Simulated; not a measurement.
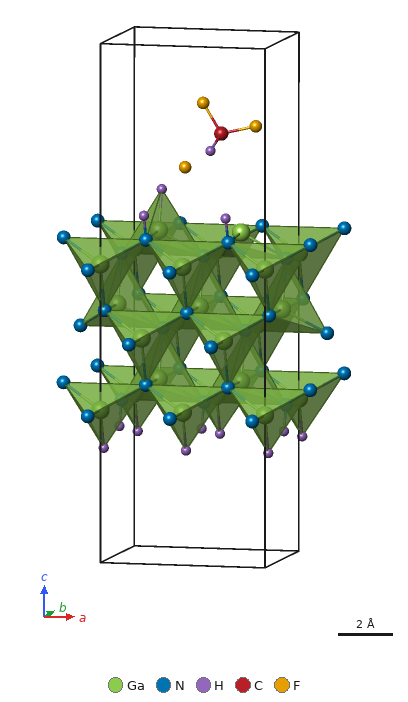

The structure as given in the input (polyhedral view of the cell of the calculation, with the vacuum cut short, seen slightly off an axis; polyhedra are completed across the faces of the cell).

## Ga$_{12}$H$_{8}$CN$_{12}$F$_{3}$: single-point calculation (part 1 of 2)

System: Ga$_{12}$H$_{8}$CN$_{12}$F$_{3}$ (slab, 36 atoms in the cell).
Method: DFT PBE+D3(BJ), scalar-relativistic, plane waves, PAW, spin-polarised.

The structure derives from an entry of the Crystallography Open Database. It belongs to a series of runs on one base structure; here: the whole at its places in the relaxed adsorbed structure.

## Input file
```yaml
crystal:
  lattice:
    - [6.3931260388, 0.0, 0.0]
    - [0.0, 5.2085710424, 0.0]
    - [0.0, 0.0, 27.8418614469]
  atoms:
    - { symbol: Ga, position: [0.5, 0.0008110328, 0.3399125606] }
    - { symbol: Ga, position: [0.0, 0.0008110328, 0.3399125606] }
    - { symbol: "N", position: [0.5, 0.6241889672, 0.3399125606] }
    - { symbol: "N", position: [0.0, 0.6241889672, 0.3399125606] }
    - { symbol: Ga, position: [0.75, 0.5008110328, 0.3730557563] }
    - { symbol: Ga, position: [0.25, 0.5008110328, 0.3730557563] }
    - { symbol: "N", position: [0.75, 0.1241889672, 0.3730557563] }
    - { symbol: "N", position: [0.25, 0.1241889672, 0.3730557563] }
    - { symbol: Ga, position: [0.75, 0.0008110328, 0.4393421475] }
    - { symbol: Ga, position: [0.25, 0.0008110328, 0.4393421475] }
    - { symbol: "N", position: [0.75, 0.6241889672, 0.4393421475] }
    - { symbol: "N", position: [0.25, 0.6241889672, 0.4393421475] }
    - { symbol: Ga, position: [-3.73043e-05, 0.4998747239, 0.473102195] }
    - { symbol: Ga, position: [0.4999443529, 0.4999676957, 0.4730679661] }
    - { symbol: "N", position: [-1.07946e-05, 0.123634772, 0.4730753792] }
    - { symbol: "N", position: [0.5000482371, 0.1237814864, 0.4730393041] }
    - { symbol: Ga, position: [0.0005510034, -0.0028830046, 0.5386703426] }
    - { symbol: Ga, position: [0.4994777443, -0.00250461, 0.5386191435] }
    - { symbol: "N", position: [0.0013754179, 0.6237155765, 0.5392468162] }
    - { symbol: "N", position: [0.4979072106, 0.6240482819, 0.539190695] }
    - { symbol: Ga, position: [0.2497641453, 0.5095219034, 0.5753820677] }
    - { symbol: Ga, position: [0.7496124746, 0.512212659, 0.5756670419], spin: 0.11 }
    - { symbol: "N", position: [0.2499247305, 0.1297313789, 0.5707788681] }
    - { symbol: "N", position: [0.750200817, 0.1284472114, 0.5706132399] }
    - { symbol: H, position: [0.5000006066, 0.0969169214, 0.2861011152] }
    - { symbol: H, position: [-8.1086e-06, 0.0969156718, 0.2861009001] }
    - { symbol: H, position: [0.5000305187, 0.5572558925, 0.3053238823] }
    - { symbol: H, position: [-4.7901e-05, 0.5572556374, 0.3053238625] }
    - { symbol: H, position: [0.2488578311, 0.6001003714, 0.6292519545] }
    - { symbol: H, position: [0.5328052501, 0.6581923592, 0.6820543405] }
    - { symbol: H, position: [0.2515624279, 0.060455511, 0.6052801522] }
    - { symbol: H, position: [0.7487806147, 0.0580285243, 0.605052106] }
    - { symbol: C, position: [0.5615291742, 0.8380066587, 0.7017395375] }
    - { symbol: F, position: [0.4490833036, 0.8502489021, 0.7424284249] }
    - { symbol: F, position: [0.7659930973, 0.8644540937, 0.7125501212] }
    - { symbol: F, position: [0.5058577515, 1.0426954058, 0.673673425] }
basis:
  ecutwfc: 420
kpoints:
  mp_grid: { grid: [3, 3, 1] }
hamiltonian:
  xc: pbe
  dispersion: d3bj
scf:
  occupations: { method: gaussian, width: 0.05 }
output:
  forces: true
  eigenvalues: true
  populations: true
  write_density: true
  volumetric_format: npy
magnetization:
  spin_polarized: true
efield:
  axis: 3
  dipole_correction: true
  ramp_width: 0.04
```

Run as:
```bash
dft run input.yaml --threads 8 --pin off --max-ram 20480MiB --backend cpu --events-out ev --progress --plain --runs-dir out
```

## Log
```
Engine: dft, x86_64-unknown-linux-gnu
Pseudopotentials: kind: paw
Pseudopotential: Ga, paw, valence charge 13, recommended cutoff 420 eV (normal), Ga.paw
Pseudopotential: N, paw, valence charge 5, recommended cutoff 420 eV (normal), N.paw
Pseudopotential: H, paw, valence charge 1, recommended cutoff 420 eV (normal), H.paw
Pseudopotential: C, paw, valence charge 4, recommended cutoff 420 eV (normal), C.paw
Pseudopotential: F, paw, valence charge 7, recommended cutoff 420 eV (normal), F.paw
Functional definition: PBE
  parameter kappa = 0.804
  parameter beta = 0.06672455060314922
  exchange = pbe_x(kappa = kappa, mu = beta*pi^2/3)
  correlation = pbe_c(beta = beta)
Crystal: 36 atoms, lattice volume = 927.108 Å³
Basis set: ecut = 420 eV, 18185 PW (Γ), exchange–correlation on 90×72×384 points (8 copies of the dense FFT grid, shifted against one another)
Bands: 161, of which v1, the nominal top of the filled ones, is band 125 counted from 1 (124 counted from 0)
Symmetry: 1 space group operations
k-points: 5 of 9 (time reversal used)
Non-local potential: Ga, projectors of the file, l = 0: 2, l = 1: 2, l = 2: 3, l = 3: 1
Non-local potential: N, projectors of the file, l = 0: 2, l = 1: 2, l = 2: 1
Non-local potential: H, projectors of the file, l = 0: 2, l = 1: 1
Non-local potential: C, projectors of the file, l = 0: 2, l = 1: 2, l = 2: 1
Non-local potential: F, projectors of the file, l = 0: 2, l = 1: 2, l = 2: 1
PAW form: soft (Blöchl's): semilocal exchange-correlation on the pseudo side does not see the compensation charge
PAW one-centre angular grid: Ga, 590 points (default); XC on 64 Gauss nodes
PAW one-centre angular grid: N, 110 points (default); XC on 64 Gauss nodes
PAW one-centre angular grid: H, 110 points (default); XC on 64 Gauss nodes
PAW one-centre angular grid: C, 110 points (default); XC on 64 Gauss nodes
PAW one-centre angular grid: F, 110 points (default); XC on 64 Gauss nodes
Starting moments: Σ|m| = 0.11 μB on 1 of 36 sites
Initial wavefunctions: pseudopotential atomic-orbital guess
Functional: x = pbe(κ = 0.804, μ = 0.2195149727645171), c = pbe(β = 0.06672455060314922)
SCF iter   1: F=—  HF=-52847.634821 eV  |F-HF|=—  |Δ(HF+E_count)|=         —  Δρ=4.76e-2 (↑4.76e-2 ↓4.76e-2)  dr2=9.58e1  dr2_m=2.51e-2  M=0.041 μB ∫|m|=0.043 μB  β_m=0.30  ethr=3.10e-3  p=-0.000 e·Å  D=-2.02e-6 V/Å  ΔV_dip=0.00 eV  dr2_dipole=2.16e-1  V_vac-E_F(+/−)=6.09/6.09 eV  ⟨swp⟩=6.2  Hψ=6554  notcnv=0  defer=220
efield: sawtooth ramp at fractional position 0.9943 (placed from the atoms, in the widest stretch of the axis that holds none; the zero of the levels goes with the place), width 0.0400; the density the first Hamiltonian is built on has a dipole p = -0.000 e·Å; the dipole correction subtracts the counter field D = -2.02e-6 V/Å, which shifts the + side's vacuum level by +0.00 eV against the − side's; the planar-averaged density in the ramp window peaks in size at 3.8e-6 e/Å³
preconditioner: auto → Resta (q_TF=auto, 2.191 Å⁻¹)  ε∞=2.3  [insulator: Δε(μ)=0.096 eV  Ē_g=16.614 eV  σ=0.050 eV  W_gap=0.64  n_scr=156 (ndim 8)  ℏωp=19.2 eV  f_vac=0.553  D(μ)=4.32/eV (n_scr^D=8)  ε∞_Penn≈2.3  vacuum switching on, ρ_ref=2.0e-2 e/Å³]
spin=Collinear: Resta preconditioning applied to the charge; magnetization (m = ρ↑ − ρ↓) channel mixes plain (no charge-response kernel on spin).
SCF iter   2: F=—  HF=-52824.339664 eV  |F-HF|=—  |Δ(HF+E_count)|=    2.33e1  Δρ=2.03e-2 (↑2.03e-2 ↓2.03e-2)  dr2=1.41e1  dr2_m=1.44e-2  M=0.135 μB ∫|m|=0.139 μB  β_m=0.30  ethr=3.10e-3  p=0.182 e·Å  D=3.55e-2 V/Å  ΔV_dip=-0.99 eV  dr2_dipole=1.56e-2  V_vac-E_F(+/−)=5.09/6.07 eV  ⟨swp⟩=3.0  Hψ=3184  notcnv=0  defer=308  κ⁻¹=1.0e0(r=1)
preconditioner: auto → LDOS  [metal: Δε(μ)=0.026 eV  Ē_g=16.693 eV  σ=0.050 eV  W_gap=0.28  n_scr=156 (ndim 8)  ℏωp=19.2 eV  f_vac=0.559  D(μ)=10.33/eV (n_scr^D=44)]
spin=Collinear: LDOS preconditioning applied to the charge; magnetization (m = ρ↑ − ρ↓) channel mixes plain (no charge-response kernel on spin).
SCF iter   3: F=—  HF=-52821.138170 eV  |F-HF|=—  |Δ(HF+E_count)|=    3.20e0  Δρ=1.11e-2 (↑1.11e-2 ↓1.11e-2)  dr2=2.45e0  dr2_m=1.18e-2  M=0.274 μB ∫|m|=0.279 μB  β_m=0.30  ethr=3.10e-3  p=0.177 e·Å  D=3.46e-2 V/Å  ΔV_dip=-0.96 eV  dr2_dipole=6.42e-2  V_vac-E_F(+/−)=4.53/5.50 eV  ⟨swp⟩=2.4  Hψ=2808  notcnv=0  defer=304  κ⁻¹=1.3e-2(r=2)
SCF iter   4: F=—  HF=-52820.781396 eV  |F-HF|=—  |Δ(HF+E_count)|=   3.57e-1  Δρ=2.96e-3 (↑2.96e-3 ↓2.36e-3)  dr2=2.22e-1  dr2_m=1.47e-2  M=0.432 μB ∫|m|=0.441 μB  β_m=1.00  ethr=9.85e-4  p=0.058 e·Å  D=1.13e-2 V/Å  ΔV_dip=-0.32 eV  dr2_dipole=1.77e-2  V_vac-E_F(+/−)=4.39/4.70 eV  ⟨swp⟩=3.0  Hψ=2580  notcnv=0  defer=296  κ⁻¹=1.5e-3(r=3)
SCF iter   5: F=—  HF=-52820.859980 eV  |F-HF|=—  |Δ(HF+E_count)|=   7.86e-2  Δρ=3.05e-3 (↑3.05e-3 ↓1.91e-3)  dr2=1.65e-1  dr2_m=3.53e-2  M=0.956 μB ∫|m|=0.982 μB  β_m=1.00  ethr=8.92e-5  p=0.020 e·Å  D=3.88e-3 V/Å  ΔV_dip=-0.11 eV  dr2_dipole=1.27e-2  V_vac-E_F(+/−)=4.47/4.57 eV  ⟨swp⟩=3.2  Hψ=1916  notcnv=0  defer=296  κ⁻¹=2.8e-4(r=4)
SCF iter   6: F=—  HF=-52820.947920 eV  |F-HF|=—  |Δ(HF+E_count)|=   8.79e-2  Δρ=1.70e-3 (↑1.70e-3 ↓9.97e-4)  dr2=1.06e-1  dr2_m=4.35e-3  M=1.000 μB ∫|m|=1.051 μB  β_m=1.00  ethr=6.65e-5  p=0.006 e·Å  D=1.14e-3 V/Å  ΔV_dip=-0.03 eV  dr2_dipole=7.79e-3  V_vac-E_F(+/−)=4.49/4.52 eV  ⟨swp⟩=2.9  Hψ=2453  notcnv=0  defer=297  κ⁻¹=1.6e-4(r=5)
SCF iter   7: F=—  HF=-52820.947164 eV  |F-HF|=—  |Δ(HF+E_count)|=   7.55e-4  Δρ=7.06e-4 (↑7.06e-4 ↓3.55e-4)  dr2=1.40e-2  dr2_m=6.47e-4  M=1.000 μB ∫|m|=1.060 μB  β_m=1.20  ethr=4.24e-5  p=-0.031 e·Å  D=-5.96e-3 V/Å  ΔV_dip=0.17 eV  dr2_dipole=3.28e-4  V_vac-E_F(+/−)=4.49/4.33 eV  ⟨swp⟩=3.6  Hψ=2257  notcnv=0  defer=299
Mixer restart at iter 7: flushing history
spin-set hold released at iteration 7 (site moments contracting): the magnetisation degrees of freedom join the quasi-Newton model from the next iteration; the mixer history was flushed
SCF iter   8: F=—  HF=-52820.947624 eV  |F-HF|=—  |Δ(HF+E_count)|=   4.59e-4  Δρ=3.38e-4 (↑3.19e-4 ↓3.38e-4)  dr2=4.23e-3  dr2_m=2.83e-5  M=1.000 μB ∫|m|=1.064 μB  β_m=0.37  ethr=5.62e-6  p=-0.048 e·Å  D=-9.35e-3 V/Å  ΔV_dip=0.26 eV  dr2_dipole=2.70e-4  V_vac-E_F(+/−)=4.50/4.24 eV  ⟨swp⟩=2.2  Hψ=2268  notcnv=0  defer=308
density mixer auto → msr1: gapped (density of states about μ 0.06 of a free-electron gas's, 156 screened modes)
SCF iter   9: F=—  HF=-52820.948301 eV  |F-HF|=—  |Δ(HF+E_count)|=   6.78e-4  Δρ=2.04e-4 (↑1.85e-4 ↓2.04e-4)  dr2=1.71e-3  dr2_m=6.85e-6  M=1.000 μB ∫|m|=1.063 μB  β_m=0.47  ethr=1.70e-6  p=-0.029 e·Å  D=-5.65e-3 V/Å  ΔV_dip=0.16 eV  dr2_dipole=1.45e-4  V_vac-E_F(+/−)=4.44/4.29 eV  ⟨swp⟩=2.0  Hψ=2019  notcnv=0  defer=308
SCF iter  10: F=—  HF=-52820.949143 eV  |F-HF|=—  |Δ(HF+E_count)|=   8.42e-4  Δρ=1.34e-4 (↑1.13e-4 ↓1.34e-4)  dr2=8.14e-4  dr2_m=6.64e-5  M=1.000 μB ∫|m|=1.063 μB  β_m=0.42  ethr=6.87e-7  p=-0.042 e·Å  D=-8.18e-3 V/Å  ΔV_dip=0.23 eV  dr2_dipole=1.99e-4  V_vac-E_F(+/−)=4.44/4.21 eV  ⟨swp⟩=2.6  Hψ=2601  notcnv=0  defer=308
SCF iter  11: F=—  HF=-52820.949289 eV  |F-HF|=—  |Δ(HF+E_count)|=   1.45e-4  Δρ=7.96e-5 (↑7.96e-5 ↓7.93e-5)  dr2=1.14e-4  dr2_m=4.09e-5  M=1.000 μB ∫|m|=1.063 μB  β_m=0.42  ethr=3.27e-7  p=-0.032 e·Å  D=-6.26e-3 V/Å  ΔV_dip=0.17 eV  dr2_dipole=1.15e-5  V_vac-E_F(+/−)=4.43/4.26 eV  ⟨swp⟩=2.1  Hψ=1898  notcnv=0  defer=308
SCF iter  12: F=—  HF=-52820.949502 eV  |F-HF|=—  |Δ(HF+E_count)|=   2.13e-4  Δρ=3.77e-5 (↑3.77e-5 ↓3.76e-5)  dr2=9.03e-6  dr2_m=1.03e-5  M=1.000 μB ∫|m|=1.062 μB  β_m=0.43  ethr=4.57e-8  p=-0.035 e·Å  D=-6.82e-3 V/Å  ΔV_dip=0.19 eV  dr2_dipole=9.81e-7  V_vac-E_F(+/−)=4.43/4.25 eV  ⟨swp⟩=2.7  Hψ=2313  notcnv=0  defer=308
SCF iter  13: F=—  HF=-52820.949779 eV  |F-HF|=—  |Δ(HF+E_count)|=   2.77e-4  Δρ=1.87e-5 (↑1.51e-5 ↓1.87e-5)  dr2=1.73e-6  dr2_m=2.08e-6  M=1.000 μB ∫|m|=1.062 μB  β_m=0.49  ethr=3.63e-9  p=-0.034 e·Å  D=-6.70e-3 V/Å  ΔV_dip=0.19 eV  dr2_dipole=8.34e-9  V_vac-E_F(+/−)=4.44/4.25 eV  ⟨swp⟩=2.9  Hψ=2870  notcnv=0  defer=308
SCF iter  14: F=—  HF=-52820.949785 eV  |F-HF|=—  |Δ(HF+E_count)|=   6.35e-6  Δρ=6.38e-6 (↑6.38e-6 ↓5.99e-6)  dr2=9.01e-7  dr2_m=1.68e-7  M=1.000 μB ∫|m|=1.062 μB  β_m=0.46  ethr=6.96e-10  p=-0.035 e·Å  D=-6.74e-3 V/Å  ΔV_dip=0.19 eV  dr2_dipole=4.61e-9  V_vac-E_F(+/−)=4.44/4.25 eV  ⟨swp⟩=3.0  Hψ=2741  notcnv=0  defer=308
iter 15 did not close the SCF: its close was put off for a magnetic moment that had not settled (scf_convergence_deferred on its scf_iter line)
SCF iter  15: F=-52820.949785 eV  HF=-52820.949785 eV  |F-HF|=4.53e-8  |Δ(HF+E_count)|=   2.72e-8  Δρ=2.85e-6 (↑2.54e-6 ↓2.85e-6)  dr2=8.55e-8  dr2_m=4.44e-8  M=1.000 μB ∫|m|=1.062 μB  β_m=0.48  ethr=4.02e-11  p=-0.034 e·Å  D=-6.73e-3 V/Å  ΔV_dip=0.19 eV  dr2_dipole=4.58e-10  V_vac-E_F(+/−)=4.44/4.25 eV  ⟨swp⟩=18.7  Hψ=10973  notcnv=0
iter 16 did not close the SCF: its close was put off for a magnetic moment that had not settled (scf_convergence_deferred on its scf_iter line)
SCF iter  16: F=-52820.949785 eV  HF=-52820.949785 eV  |F-HF|=2.46e-8  |Δ(HF+E_count)|=   7.62e-8  Δρ=1.28e-6 (↑1.21e-6 ↓1.28e-6)  dr2=9.34e-9  dr2_m=1.15e-8  M=1.000 μB ∫|m|=1.062 μB  β_m=0.54  ethr=3.43e-11  p=-0.034 e·Å  D=-6.73e-3 V/Å  ΔV_dip=0.19 eV  dr2_dipole=2.30e-10  V_vac-E_F(+/−)=4.44/4.25 eV  ⟨swp⟩=3.5  Hψ=5658  notcnv=0
iter 17 did not close the SCF: its close was put off for a magnetic moment that had not settled (scf_convergence_deferred on its scf_iter line)
SCF iter  17: F=-52820.949785 eV  HF=-52820.949785 eV  |F-HF|=2.28e-9  |Δ(HF+E_count)|=   3.17e-8  Δρ=6.31e-7 (↑6.31e-7 ↓5.18e-7)  dr2=5.79e-9  dr2_m=1.85e-9  M=1.000 μB ∫|m|=1.062 μB  β_m=0.51  ethr=3.75e-12  p=-0.034 e·Å  D=-6.73e-3 V/Å  ΔV_dip=0.19 eV  dr2_dipole=1.27e-10  V_vac-E_F(+/−)=4.44/4.25 eV  ⟨swp⟩=2.4  Hψ=5130  notcnv=0
SCF iter  18: F=-52820.949785 eV  HF=-52820.949785 eV  |F-HF|=1.70e-9  |Δ(HF+E_count)|=   2.52e-9  Δρ=2.47e-7 (↑2.46e-7 ↓2.47e-7)  dr2=1.53e-9  dr2_m=2.90e-10  M=1.000 μB ∫|m|=1.062 μB  ethr=2.33e-12  p=-0.035 e·Å  D=-6.74e-3 V/Å  ΔV_dip=0.19 eV  dr2_dipole=1.17e-10  V_vac-E_F(+/−)=4.44/4.25 eV  ⟨swp⟩=2.0  Hψ=4906  notcnv=0
SCF 1 converged in 18 iterations: F = -52820.949785 eV  dr2 = 1.53e-9
  greatest PAW one-centre occupation: 0.995 electrons in one spin orbital (limit 2), on the Ga atom at site 5 (counted from 0), in its partial waves of l = 2
```

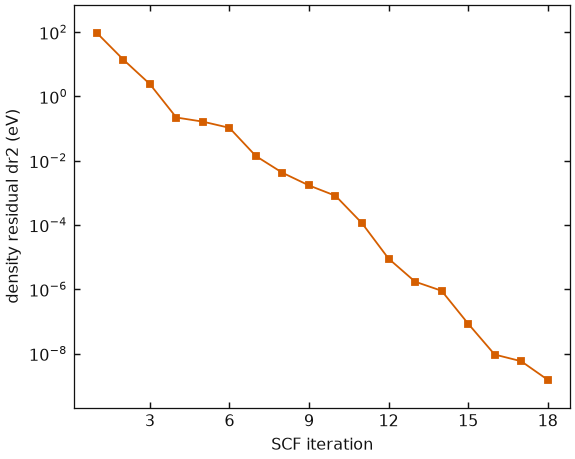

Convergence of the self-consistent field: density residual dr2 against the SCF iteration. The residual falls at every step.

```
SCF converged after 18 iterations
Magnetization: 1.0000 μB (125.0000 up, 124.0000 down)
Absolute magnetization: 1.0437 μB (∫|ρ↑−ρ↓|, with the PAW one-centre terms)
Spin contamination: 0.0016 ħ² per cell (⟨S²⟩ above its minimum at these occupations)
Per-site moments (μB) at R_I (Å): [(1.6731066537018177e-5, 0.6515946805584589), (1.669735240864838e-5, 0.6515961731660185), (0.00044979091853029115, 0.4224721613997674), (0.00046226705497322995, 0.42247257300669067), (0.00017185027002333532, 0.8061150342343069), (0.0009109135703431715, 0.8061150342343069), (0.0005957366765747894, 0.806115034234307), (0.0011833621371006252, 0.806115034234307), (0.00016262908554894823, 0.806115034234307), (2.3519520772518448e-5, 0.806115034234307), (0.0015590639852255598, 0.8061150342343069), (0.016302890815328975, 0.8061150342343069), (0.0042190870722446025, 0.8049144238112719), (0.004406565041637854, 0.8048569075004992), (0.0015543920685436423, 0.8008858780890428), (0.0016628580733162473, 0.800553692198658), (0.0011330920984229211, 0.8008858780890428), (0.0011036457242776048, 0.800553692198658), (0.06273775228948913, 0.8022964884840157), (0.06609551381553878, 0.8024019290989386), (0.00045867064258855967, 0.6485738272017764), (0.10330805586521297, 0.8204668680980138), (0.00022712317768766103, 0.4232942569904932), (0.02290712321729072, 0.42348881954376205), (0.00022471652445527778, 0.6515946805584589), (0.0002267020352990891, 0.6515961731660185), (8.203314863968863e-5, 0.4224721613997674), (8.428205601836123e-5, 0.42247257300669067), (0.00255331318698566, 0.6485738272017764), (0.0005086752353366216, 0.4539898092708347), (1.958701648955175e-5, 0.4232942569904932), (0.0007366384419676103, 0.42348881954376205), (0.0023511393774060594, 0.4539898092708347), (0.0012559059680186638, 0.554074306679915), (0.0010044043668330262, 0.5562246698727431), (0.0013204134759638537, 0.5646772120129365)]
Free energy (F): -52820.949785 eV
Harris-Foulkes:  -52820.949785 eV  (|F-HF|=1.70e-9)
Internal energy: -52820.949785 eV  (E = F + TS)
E sigma→0 (E₀):  -52820.949785 eV
Fermi energy:    0.965322 eV
Dipole field:    D = -0.006730 V/Å  (p = -0.034480 e·Å, saw-weighted, corrected)
Work function:   Φ+ = 4.4359 eV   Φ− = 4.2486 eV
Levels:          The Fermi level and band energies are counted from a zero that moves with the ramp; work functions are not
--- Per-component energies (eV) ---
  E_band       = -2652.671495
  E_kinetic    = 3777.690856
  E_local      = -327039.152879  (includes V_loc(G=0)·N_el)
  E_nonlocal   = 5944.992915
  E_hartree    = 161086.593791
  E_xc         = -1898.653423
  E_vxc        = -2059.792367  (∫ρ·V_xc dr)
  E_paw        = -26142.977295  (= ΣΔE_a)
  E_vpaw       = -5448.078646  (= ΣTr[D̂ρ^β])
  E_aug_tail   = -0.003278  (compensation charges beyond the density's cutoff)
  E_efield     = 0.000116  (sawtooth field / dipole correction)
  E_vefield    = -1.509636  (∫n·V_field dr)
  E_ewald      = 131455.742441
  E_disp       = -5.183029  (pairwise vdW)
  E_smearing   = -0.000000  (= −TS)
  E_closure    = 0.000000  (closes the sum)
  Σ components = -52820.949785   (vs F -52820.949785, Δ=0.00e0)
--- Forces (eV/Å), atoms counted from 1 ---
  atom   1  Ga    -0.00126571     0.58457520    -0.94761881
  atom   2  Ga     0.00119588     0.58448881    -0.94774705
  atom   3  N      0.00317112    -0.04888796     0.53246788
  atom   4  N     -0.00350800    -0.04905142     0.53197938
  atom   5  Ga     0.00051259    -0.51813268    -0.00149633
  atom   6  Ga    -0.00132829    -0.51735393    -0.00245315
  atom   7  N      0.00060421    -0.13956356     0.65080345
  atom   8  N     -0.00016942    -0.13953496     0.64753719
  atom   9  Ga     0.00457175     0.16007981    -0.06016972
  atom  10  Ga    -0.00264654     0.15757168    -0.06520649
  atom  11  N      0.00018427    -0.04395894    -0.14040931
  atom  12  N     -0.00923495    -0.02791089    -0.19456579
  atom  13  Ga     0.00259456    -0.00092142    -0.00239270
  atom  14  Ga    -0.00070652     0.00109130     0.00126013
  atom  15  N      0.00201833    -0.00003746     0.00231582
  atom  16  N     -0.00188563     0.00064403     0.00129928
  atom  17  Ga    -0.00610151     0.00141743    -0.00164567
  atom  18  Ga     0.00566410    -0.00013670    -0.00176387
  atom  19  N      0.00151070    -0.00050849     0.00433539
  atom  20  N      0.00317636    -0.00111405    -0.00421364
  atom  21  Ga    -0.00168050    -0.00149118    -0.00165835
  atom  22  Ga    -0.00013658    -0.00392802    -0.00212018
  atom  23  N      0.00013720     0.00526139     0.00585597
  atom  24  N      0.00222094    -0.00129053    -0.00365582
  atom  25  H      0.00010125     0.00000848     0.00000247
  atom  26  H     -0.00001058     0.00001027    -0.00002114
  atom  27  H      0.00014858    -0.00008642     0.00002380
  atom  28  H      0.00003600     0.00001298    -0.00003341
  atom  29  H     -0.00010551     0.00014666    -0.00115482
  atom  30  H      0.00078517     0.03298058     0.02640383
  atom  31  H     -0.00087694    -0.00209399    -0.00078216
  atom  32  H     -0.00140135     0.00190086    -0.00078315
  atom  33  C     -0.00701495    -0.00605360    -0.00763178
  atom  34  F      0.02941564    -0.01543636    -0.01677685
  atom  35  F     -0.02315290    -0.00380976     0.00493503
  atom  36  F      0.00317817    -0.00889620    -0.00494547
  max |Σ_I F_I| component: 2.60e-5 eV/Å
```

Cost: the PBE+D3(BJ) single point behind this (36 atoms in its input) took 29 s on 8 threads of Intel Xeon 6975P-C (Granite Rapids), with a peak memory of 5.4 GiB. The host was shared with other jobs. The program was a development build.
